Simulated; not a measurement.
# Where V_O puts its levels in the gap of Al2O3 (R-3c)

Charge states of V_O in Al2O3 (R-3c), set against the band edges. Model: a cell of 80 host atoms with 1 O taken out.

Main program and level: unnamed code; place-levels on PBEsol runs: charge-transition levels and formation energies with image-charge correction and potential alignment at the atomic sites; PAW set soft_1.

## 1. The structure

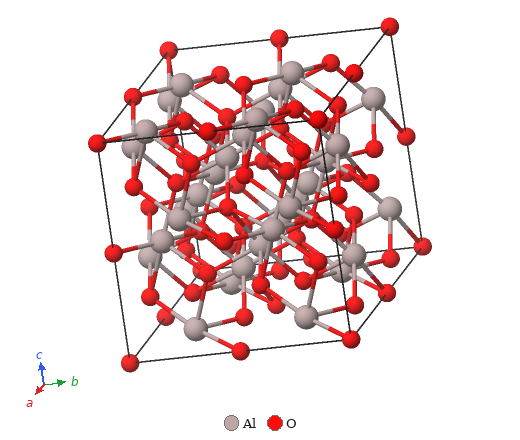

The starting structure, seen slightly off an axis (aluminium light grey, oxygen red). Bonds to atoms that aren't drawn are left out. Some periodic images of atoms are drawn too.

The cell holds 79 atoms: 32 Al and 47 O. Its edges and angles: a = 9.970 Å, b = 9.970 Å, c = 9.970 Å, α = 55.3°, β = 55.3°, γ = 55.3°. It derives from Al2O3 (space group R-3c). Nearest the centre at fractional (0.625, 0.278, 0.472): Al41 at 1.81 Å, Al2 at 1.81 Å, Al53 at 1.91 Å, Al52 at 1.91 Å, O16 at 2.45 Å, O79 at 2.45 Å, O57 at 2.55 Å, O18 at 2.55 Å.

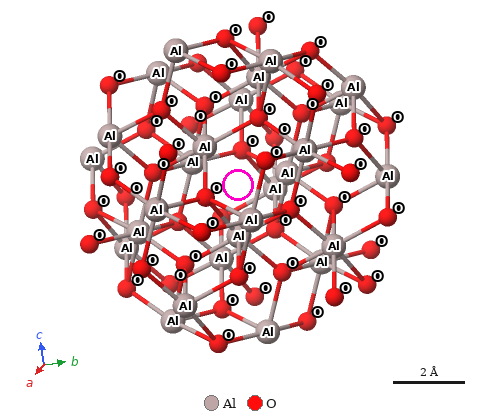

The atoms within 5 Å of the centre. A ring marks the centre wherever it is empty.

Structure file:

```xyz
79
Lattice="4.6301 2.6732 8.4150 -4.6301 2.6732 8.4150 0.0000 -5.3464 8.4150" Properties=species:S:1:pos:R:3 pbc="T T T"
Al    0.0000    0.0000    8.1788
Al    0.0000    0.0000   10.7549
Al    0.0000    0.0000    1.8675
Al    0.0000    0.0000    4.4437
O     0.8990   -1.3366    5.2594
O     1.6070    0.1103    7.3631
O    -1.6070   -0.1103    5.2594
O     0.7080    1.4469    5.2594
O    -0.7080   -1.4469    7.3631
O    -0.8990    1.3366    7.3631
Al    0.0000   -2.6732   12.3863
Al    0.0000   -2.6732   14.9624
Al    0.0000   -2.6732    6.0750
Al    0.0000   -2.6732    8.6512
O     0.8990   -4.0098    9.4669
O     1.6070   -2.5629   11.5706
O    -1.6070   -2.7835    9.4669
O     0.7080   -1.2263    9.4669
O    -0.7080   -4.1201   11.5706
O    -0.8990   -1.3366   11.5706
Al   -2.3151    1.3366   12.3863
Al   -2.3151    1.3366   14.9624
Al   -2.3151    1.3366    6.0750
Al   -2.3151    1.3366    8.6512
O    -1.4160    0.0000    9.4669
O    -0.7080    1.4469   11.5706
O    -3.9221    1.2263    9.4669
O    -1.6070    2.7835    9.4669
O    -3.0231   -0.1103   11.5706
O    -3.2141    2.6732   11.5706
Al   -2.3151   -1.3366   16.5938
Al   -2.3151   -1.3366   19.1699
Al   -2.3151   -1.3366   10.2825
Al   -2.3151   -1.3366   12.8587
O    -1.4160   -2.6732   13.6744
O    -0.7080   -1.2263   15.7781
O    -3.9221   -1.4469   13.6744
O    -1.6070    0.1103   13.6744
O    -3.0231   -2.7835   15.7781
O    -3.2141    0.0000   15.7781
Al    2.3151    1.3366   12.3863
Al    2.3151    1.3366   14.9624
Al    2.3151    1.3366    6.0750
Al    2.3151    1.3366    8.6512
O     3.2141    0.0000    9.4669
O     3.9221    1.4469   11.5706
O     0.7080    1.2263    9.4669
O     3.0231    2.7835    9.4669
O     1.4160    2.6732   11.5706
Al    2.3151   -1.3366   16.5938
Al    2.3151   -1.3366   19.1699
Al    2.3151   -1.3366   10.2825
Al    2.3151   -1.3366   12.8587
O     3.2141   -2.6732   13.6744
O     3.9221   -1.2263   15.7781
O     0.7080   -1.4469   13.6744
O     3.0231    0.1103   13.6744
O     1.6070   -2.7835   15.7781
O     1.4160    0.0000   15.7781
Al    0.0000    2.6732   16.5938
Al    0.0000    2.6732   19.1699
Al    0.0000    2.6732   10.2825
Al    0.0000    2.6732   12.8587
O     0.8990    1.3366   13.6744
O     1.6070    2.7835   15.7781
O    -1.6070    2.5629   13.6744
O     0.7080    4.1201   13.6744
O    -0.7080    1.2263   15.7781
O    -0.8990    4.0098   15.7781
Al    0.0000    0.0000   20.8013
Al    0.0000    0.0000   23.3774
Al    0.0000    0.0000   14.4900
Al    0.0000    0.0000   17.0662
O     0.8990   -1.3366   17.8818
O     1.6070    0.1103   19.9856
O    -1.6070   -0.1103   17.8818
O     0.7080    1.4469   17.8818
O    -0.7080   -1.4469   19.9856
O    -0.8990    1.3366   19.9856
```

Screening for the image-charge correction: ε∞ = (3.29, 3.29, 3.26), ε0 = (9.66, 9.66, 11.75), from a response run on this crystal (DFPT, PBEsol) at that run's own cell.

The relaxed host is scaled by −3.0 % along all axes; the dielectric constants are those of the unstrained host.

The cell's shortest repeat is 9.3 Å.

## 2. What was run first

A transition level is the Fermi level at which two charge states cost the same, so each charge needs its own total energy, at its own relaxed structure.

Each atom starts 0.05 Å or so off its site in a random direction: a symmetric start keeps its symmetry, and would miss off-centre moves and Jahn–Teller distortions. Forces are taken at one point at (¼, ¼, ¼). The cell holds 1 electron more than the neutral one, with a uniform background that keeps it neutral on the whole. The electron count is odd, so at least one spin is unpaired; this run locks the moment at 1 μB.

The sampling was tested on the host first: at the k-points planned (1x1x1 shifted 0.25 0.25 0.25) its energy lies 0.004 eV an atom from the dense-mesh value, under the bound of 0.02 eV set for this test; that bounds the host's error, not the defect's.

One state's input; the others differ in charge, spin, start and seed, and in occupations where the table says so.

Contents of qm1_M1.relax/input.yaml:

```yaml
crystal:
  lattice:
    - [2.31505308, 1.33659652, 4.20749386]
    - [-2.31505308, 1.33659652, 4.20749386]
    - [0.0, -2.67319304, 4.20749386]
  atoms:
    - { symbol: Al, position: [0.6479532, 0.6479532, 0.6479532] }
    - { symbol: Al, position: [0.8520468, 0.8520468, 0.8520468] }
    - { symbol: Al, position: [0.1479532, 0.1479532, 0.1479532] }
    - { symbol: Al, position: [0.3520468, 0.3520468, 0.3520468] }
    - { symbol: O, position: [0.44416831, 0.05583169, 0.75] }
    - { symbol: O, position: [0.94416831, 0.25, 0.55583169] }
    - { symbol: O, position: [0.05583169, 0.75, 0.44416831] }
    - { symbol: O, position: [0.75, 0.44416831, 0.05583169] }
    - { symbol: O, position: [0.25, 0.55583169, 0.94416831] }
    - { symbol: O, position: [0.55583169, 0.94416831, 0.25] }
  supercell: [2, 2, 2]
  defects: [{ vacancy: 48 }]
total_charge: -1
basis:
  ecutwfc: 420
  xc_grid: 2
hamiltonian:
  xc: pbesol
  pseudopotentials: { kind: paw, paw: { folder: soft_1 }, xc_functional: pbe }
kpoints:
  mp_grid: { grid: [1, 1, 1], shift: [0.25, 0.25, 0.25] }
magnetization:
  spin_polarized: true
  initial_magnetization: 1
  spin_locking: { lock_magnetization: hard }
scf:
  occupations: { method: fixed }
  max_iter: 60
output:
  forces: true
  charged_corrections: { epsilon: [3.29, 3.29, 3.26], static_epsilon: [9.66, 9.66, 11.75] }
relax:
  f_tol: 0.02
  max_steps: 80
  random_displacement: { amplitude: 0.05, seed: 7626 }
checkpoint:
  write: "../qm1_M1.relax.run"
  compress: false
  write_wavefunctions: true
  write_every: 100000
```

Launch:

```console
> dft run input.yaml --threads 4 --pin off --max-ram 7536MiB --backend cpu --events-out ev --progress --plain --runs-dir out
```

Defect states can disperse in a cell of this size, so the energy is taken again at a 2×2×2 shifted mesh, on the relaxed structure.

The run of this state that the levels use, under PBEsol:

Contents of qm1_M1.point/input.yaml:

```yaml
crystal:
  checkpoint: "../qm1_M1.relax.run"
  host: checkpoint
total_charge: -1
basis:
  ecutwfc: 420
  xc_grid: 2
hamiltonian:
  xc: pbesol
  pseudopotentials: { kind: paw, paw: { folder: soft_1 }, xc_functional: pbe }
kpoints:
  mp_grid: { grid: [2, 2, 2], shift: [0.5, 0.5, 0.5] }
magnetization:
  spin_polarized: true
  initial_magnetization: 1
  spin_locking: { lock_magnetization: hard }
scf:
  occupations: { method: fermi_dirac, width: 0.01 }
  max_iter: 60
output:
  forces: true
  eigenvalues: true
  charged_corrections:
    epsilon: [3.29, 3.29, 3.26]
    static_epsilon: [9.66, 9.66, 11.75]
    defect_position: [0.625, 0.277916, 0.472084]
  eigenstates: { localisation: true }
  populations: true
  efg: {}
checkpoint:
  read: "../qm1_M1.relax.run"
  write: "../qm1_M1.point.run"
  compress: false
  write_wavefunctions: false
  write_every: 100000
```

Relaxations under PBEsol at one point at (¼, ¼, ¼); times on 4 threads of Arm Neoverse N1, shared host:

| charge | moment (μB) | occupations | outcome | steps | largest displacement against the far atoms (Å) | time |
| --- | --- | --- | --- | --- | --- | --- |
| −1 | 1 | fixed | converged | 19 | 0.51 | 8.1 min |
| 0 | 0 | fixed | converged | 5 | 0.15 | 67 s |
| +1 | 1 | fixed | converged | 4 | 0.08 | 2.1 min |
| +2 | 0 | fixed | converged | 5 | 0.23 | 69 s |

Single points under PBEsol at a 2×2×2 shifted mesh; times on 4 threads of Arm Neoverse N1, shared host:

| charge | moment (μB) | occupations | outcome | time |
| --- | --- | --- | --- | --- |
| −1 | 1 | fermi-dirac | converged | 3.5 min |
| 0 | 0 | fermi-dirac | converged | 73 s |
| +1 | 1 | fermi-dirac | converged | 3.6 min |
| +2 | 0 | fermi-dirac | converged | 1.7 min |

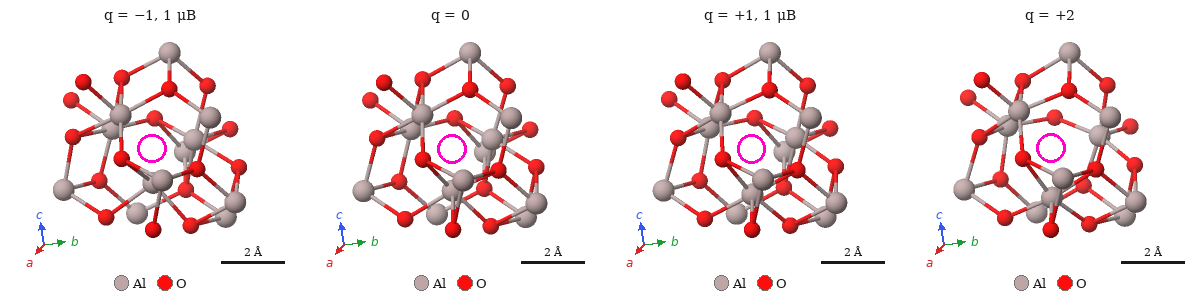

The structures near the centre after relaxation with PBEsol, by charge. A ring marks the centre wherever it is empty.

Distances (Å) from the ideal centre to the nearest atoms after relaxation with PBEsol:

| charge | moment (μB) | 1. | 2. | 3. | 4. | 5. | 6. |
| --- | --- | --- | --- | --- | --- | --- | --- |
| −1 | 1 | Al 1.32 | Al 1.73 | Al 1.83 | Al 1.95 | O 2.48 | O 2.51 |
| 0 | 0 | Al 1.66 | Al 1.66 | Al 1.91 | Al 1.91 | O 2.43 | O 2.44 |
| +1 | 1 | Al 1.85 | Al 1.86 | Al 2.00 | Al 2.00 | O 2.39 | O 2.40 |
| +2 | 0 | Al 2.03 | Al 2.04 | Al 2.08 | Al 2.08 | O 2.35 | O 2.35 |

## 3. place-levels, PBEsol

A charged cell interacts with its images and the background, and its potential has another zero than the host's. place-levels removes the first by a point-charge model, screened by the static dielectric constant since the ions have relaxed around the charge, and the second by comparing potentials at atoms far from the defect.

The host is a run of the defect-free crystal in the same cutoffs, grids and k-points, so that basis and sampling errors cancel in part in the differences. The host is run in a cell of 10 atoms on a matching mesh. Its band edges are searched through the zone by a band path, so the gap is smaller than, or equal to, that on the mesh. Chemical potentials are energies per atom of O (O2 molecule), run with the same functional and cutoff.

Contents of levels.point.yaml:

```yaml
host:
  run: host.point.run
states: [qm1_M1.point.run, q0.point.run, qp1_M1.point.run, qp2.point.run]
geometry_from:
  qm1_M1.point.run: qm1_M1.relax.run
  q0.point.run: q0.relax.run
  qp1_M1.point.run: qp1_M1.relax.run
  qp2.point.run: qp2.relax.run
  host.point.run: host.relax.run
chemical_potentials:
  O:
    energy: -558.291301
    dataset: <sha256 of the dataset>
epsilon: [3.29, 3.29, 3.26]
static_epsilon: [9.66, 9.66, 11.75]
vertical:
  - { from: qm1_M1.point.run, to: qm1_M1.point_neutral.run }
  - { from: qp1_M1.point.run, to: qp1_M1.point_neutral.run }
  - { from: qp2.point.run, to: qp2.point_neutral.run }
```

Launch:

```console
> dft place-levels levels.point.yaml -- --threads 4 --pin off --max-ram 7536MiB
```

Numbers of over 12 decimals in the logs are rounded to 6 here.

The program printed:

```text
[... repeated set-up lines and file paths are left out, and long positions are rounded to six places ...]
(+2/+1) 1.986 eV above the valence edge, 5.207 eV under the conduction edge
(+1/0) 2.543 eV above the valence edge, 4.650 eV under the conduction edge
(0/-1) 7.110 eV above the valence edge, 0.083 eV under the conduction edge
formation energy of charge +2: +2.113 eV with the Fermi level at the valence edge
formation energy of charge +1: +4.099 eV with the Fermi level at the valence edge
formation energy of charge 0: +6.642 eV with the Fermi level at the valence edge
formation energy of charge -1: +13.752 eV with the Fermi level at the valence edge
vertical -1 to 0: no energy, since no alignment is typed
  the change from vertical[0].from (qm1_M1.point.run) to vertical[0].to (qm1_M1.point_neutral.run): by its potential at epsilon [3.29, 3.29, 3.26] it stands at 0.640 0.292 0.457, with an rms radius of about 1.8 Å (0.9 1.1 1.1 Å across the planes of the cell's [...]
vertical +1 to 0: no energy, since no alignment is typed
  the change from vertical[1].from (qp1_M1.point.run) to vertical[1].to (qp1_M1.point_neutral.run): by its potential at epsilon [3.29, 3.29, 3.26] it stands at 0.624 0.282 0.468, with an rms radius of about 1.3 Å (0.8 0.8 0.8 Å across the planes of the cell's [...]
vertical +2 to 0: no energy, since no alignment is typed
  the change from vertical[2].from (qp2.point.run) to vertical[2].to (qp2.point_neutral.run): by its potential at epsilon [3.29, 3.29, 3.26] it stands at 0.624 0.287 0.464, with an rms radius of about 1.5 Å (0.9 0.8 0.8 Å across the planes of the cell's [...]
  edges by pbesol, gap 7.193 eV; the host is sampled to repeats of 18.52 Å
  the defect's cells are sampled to repeats of 18.52 Å, like sampling
  charge +2: -43283.6679 eV with its correction of +0.658 eV, at epsilon [9.66, 9.66, 11.75], aligned at sites: -0.1430 eV, mean over 29 atomic sites at or beyond 4.63 Å from the host's site at [0.6250, 0.2785, 0.4715] by the defect at [0.6250, 0.2779, [...]
  charge +1: -43272.9315 eV with its correction of +0.103 eV, at epsilon [9.66, 9.66, 11.75], aligned at sites: -0.1327 eV, mean over 29 atomic sites at or beyond 4.63 Å from the host's site at [0.6250, 0.2785, 0.4715] by the defect at [0.6250, 0.2779, [...]
  charge 0: +0.000 eV for its dipole among its images, +0.004 omitted
  charge -1: -43245.7783 eV with its correction of +0.346 eV, at epsilon [9.66, 9.66, 11.75], aligned at sites: -0.1105 eV, mean over 29 atomic sites at or beyond 4.63 Å from the host's site at [0.6250, 0.2785, 0.4715] by the defect at [0.6250, 0.2779, [...]
  of states[3] (qp2.point.run): it parts from the run that its charge is read beside by 2 carriers, of which the mean alone is read, by its potential at epsilon [3.29, 3.29, 3.26], taken for that of held ions (one typed too small widens it): that is narrow, [...]
  of states[0] (qm1_M1.point.run): its displacements don't fall off away from the defect: farther atoms stand 0.018 Å off the host's places. [...]
  of vertical[0].from (qm1_M1.point.run): its displacements don't fall off away from the defect: farther atoms stand 0.018 Å off the host's places. [...]
  of vertical[0].to (qm1_M1.point_neutral.run): its displacements don't fall off away from the defect: farther atoms stand 0.018 Å off the host's places. [...]
  of vertical[2].from (qp2.point.run): its displacements don't fall off away from the defect: farther atoms stand 0.016 Å off the host's places. [...]
  of vertical[2].to (qp2.point_neutral.run): its displacements don't fall off away from the defect: farther atoms stand 0.016 Å off the host's places. [...]
```

Wall time 0.71 s (4 threads of Arm Neoverse N1, shared host).

Levels between the charges placed, in eV above the valence top:

|  | gap (eV) | (+2/+1) | (+1/0) | (0/−1) |
| --- | --- | --- | --- | --- |
| PBEsol | 7.19 | 1.99 | 2.54 | 7.11 |

Corrections by state:

| charge | moment (μB) | image terms and alignment (eV) | band filling (eV) | ε used | over the lowest of its charge, as the program ranks them, band filling apart (eV) |
| --- | --- | --- | --- | --- | --- |
| +2 | 0.0 | 0.658 | - | principal values (9.66, 9.66, 11.75) | 0.000 |
| +1 | 1.0 | 0.103 | - | principal values (9.66, 9.66, 11.75) | 0.000 |
| 0 | 0.0 | 0.000 | - | - | 0.000 |
| −1 | 1.0 | 0.346 | - | principal values (9.66, 9.66, 11.75) | 0.000 |

The charged structures listed were also run neutral, and place-levels reads from each pair, by the potential or the spins, how wide the charge is by which they differ; that can be the carrier of either run.

| charge | rms radius (Å) | spread where it is widest against the cell (Å) | wide from (Å) | reading |
| --- | --- | --- | --- | --- |
| +2 | 1.5 | 0.87 | 1.32 | narrow |
| +1 | 1.3 | 0.77 | 1.32 | narrow |
| −1 | 1.8 | 1.14 | 1.32 | narrow |

The neutral runs of these pairs need not share the spin of the lowest neutral state, and very wide values only mean spread over the cell.

From the program's caveats on the states, each cut to its opening words:

- charge +2: it parts from the run that its charge is read beside by 2 carriers, of which the mean alone is read, by its potential at epsilon [3.29, 3.29, 3.26], taken for [...]
- charge +2: its displacements don't fall off away from the defect: farther atoms stand 0.016 Å off the host's places
- charge −1 (1 μB): its displacements don't fall off away from the defect: farther atoms stand 0.018 Å off the host's places

The host's formation energy from the elements is -3.036 eV per atom at this strain; it sets how far the chemical potentials can move.

Limit set by the element alone; other compounds of these elements are not counted. Chemical potentials from the elements' reference states: Al 0.00 eV, O -5.06 eV. Formation energies (Al-rich), with the Fermi level at the valence top and at the conduction bottom (gap 7.19 eV):

| charge | at valence top (eV) | at conduction bottom (eV) | correction included (eV) |
| --- | --- | --- | --- |
| +2 | -2.95 | 11.44 | 0.66 |
| +1 | -0.96 | 6.23 | 0.10 |
| 0 | 1.58 | 1.58 | 0.00 |
| −1 | 8.69 | 1.50 | 0.35 |

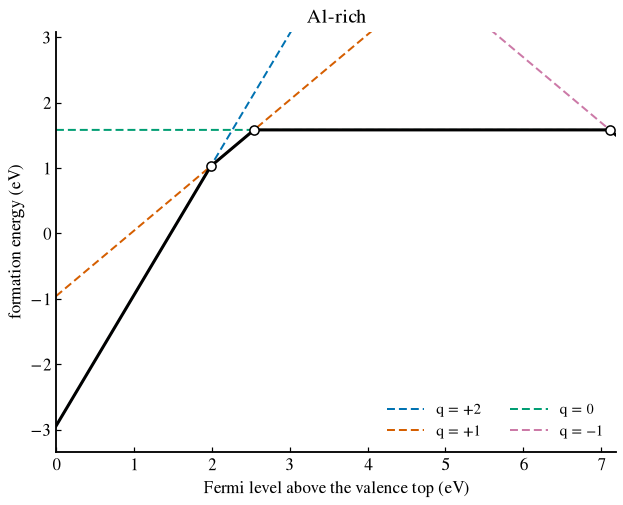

Formation energy against Fermi level; the thick line follows the lowest charge state and circles mark the transition levels.

Limit set by the element alone; other compounds of these elements are not counted. Chemical potentials from the elements' reference states: O 0.00 eV, Al -7.59 eV. Formation energy by charge state (O-rich; gap 7.19 eV):

| charge | at valence top (eV) | at conduction bottom (eV) | correction included (eV) |
| --- | --- | --- | --- |
| +2 | 2.11 | 16.50 | 0.66 |
| +1 | 4.10 | 11.29 | 0.10 |
| 0 | 6.64 | 6.64 | 0.00 |
| −1 | 13.75 | 6.56 | 0.35 |

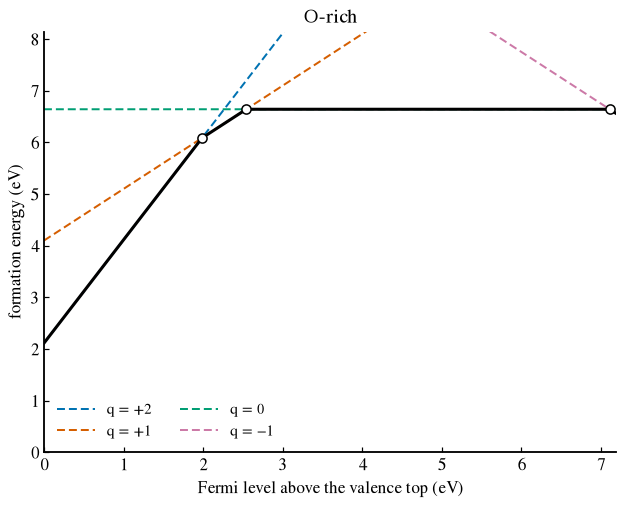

Formation energy against Fermi level; the thick line follows the lowest charge state and circles mark the transition levels.

## 4. Effect of the sampling

The relaxations' own energies give the levels at their sampling, for comparison.

Contents of levels.relax_mesh.yaml:

```yaml
host:
  run: host.relax.run
states: [qm1_M1.relax.run, q0.relax.run, qp1_M1.relax.run, qp2.relax.run]
chemical_potentials:
  O:
    energy: -558.291301
    dataset: <sha256 of the dataset>
```

Launch:

```console
> dft place-levels levels.relax_mesh.yaml -- --threads 4 --pin off --max-ram 7536MiB
```

The program printed:

```text
(+2/+1) 1.922 eV above the valence edge, 5.269 eV under the conduction edge
(+1/0) 2.486 eV above the valence edge, 4.706 eV under the conduction edge
(0/-1) 7.158 eV above the valence edge, 0.033 eV under the conduction edge
formation energy of charge +2: +2.142 eV with the Fermi level at the valence edge
formation energy of charge +1: +4.064 eV with the Fermi level at the valence edge
formation energy of charge 0: +6.549 eV with the Fermi level at the valence edge
formation energy of charge -1: +13.708 eV with the Fermi level at the valence edge
  edges by pbesol, gap 7.191 eV; the host is sampled to repeats of 9.26 Å
[... the lines on each state left out ...]
```

It took 0.21 s on 4 threads.

Levels between neighbouring charges, in eV above the valence top:

|  | gap (eV) | (+2/+1) | (+1/0) | (0/−1) |
| --- | --- | --- | --- | --- |
| one point at (¼, ¼, ¼) | 7.19 | 1.92 | 2.49 | 7.16 |
| a 2×2×2 shifted mesh | 7.19 | 1.99 | 2.54 | 7.11 |

Going from one point at (¼, ¼, ¼) to a 2×2×2 shifted mesh moves the levels that carry no band-filling term by up to 0.06 eV and formation energies against the elements by up to 0.09 eV.

## 5. Outcome

| Property | Result |
| --- | --- |
| gap of the host | 7.19 eV (PBEsol) |
| level (plus 2/plus 1) | 1.99 eV above the valence top |
| level (plus 1/0) | 2.54 eV above the valence top |
| level (0/minus 1) | 7.11 eV above the valence top |
| lowest of the charges placed, just above the valence top (0.02 eV) | +2 |
| lowest of the charges placed, just below the conduction bottom (0.02 eV) | −1 |
| lowest formation energy at mid-gap of the charges run, Al-rich | 1.58 eV |
| lowest formation energy at mid-gap of the charges run, O-rich | 6.64 eV |

What this shows: Of the charges placed (−1, 0, +1 and +2), the lowest changes at 1.99 eV (+2/+1), 2.54 eV (+1/0) and 7.11 eV (0/−1) above the valence top, in a gap of 7.19 eV. (0/−1) lies nearer to a band edge than the share of the finite-size correction in it (0.35 eV), and that correction holds for a localised charge alone. (0/−1) lies 0.08 eV from a band edge, less than the doubt on such levels. Charges above +2 and below −1 were not placed, so these runs say nothing of levels that involve them. States placed: +2 at 0 μB; +1 at 1 μB; 0 at 0 μB; −1 at 1 μB. Other spin states or structures, where not listed, weren't placed. Going from one point at (¼, ¼, ¼) to a 2×2×2 shifted mesh moves the levels that carry no band-filling term by up to 0.06 eV and formation energies against the elements by up to 0.09 eV. What this leaves open: PBEsol makes the gap too small and tends to spread out bound carriers; where a gas molecule sets a chemical potential or the host's formation energy, its binding is uncorrected.

[Logs are printed without paths, hosts, clocks, repeated set-up lines and the standing remarks that a program may print on its own settings, such as how far it seeks lower states.]

[Hosts, paths, dates, database ids (printed as entryN), source tags and the programs' standing remarks are cut or masked in the printed files.]

[Where a table of states has a column of steps, it counts the stored structures, which are thinned; the runs took as many ionic steps or more.]

[A defect's name tells the site on which it was built; relaxed atoms can leave that site.]

[For some hosts the program warned that the k-mesh of the response run may be too coarse for force constants and the static dielectric constant; such warnings are not shown here.]
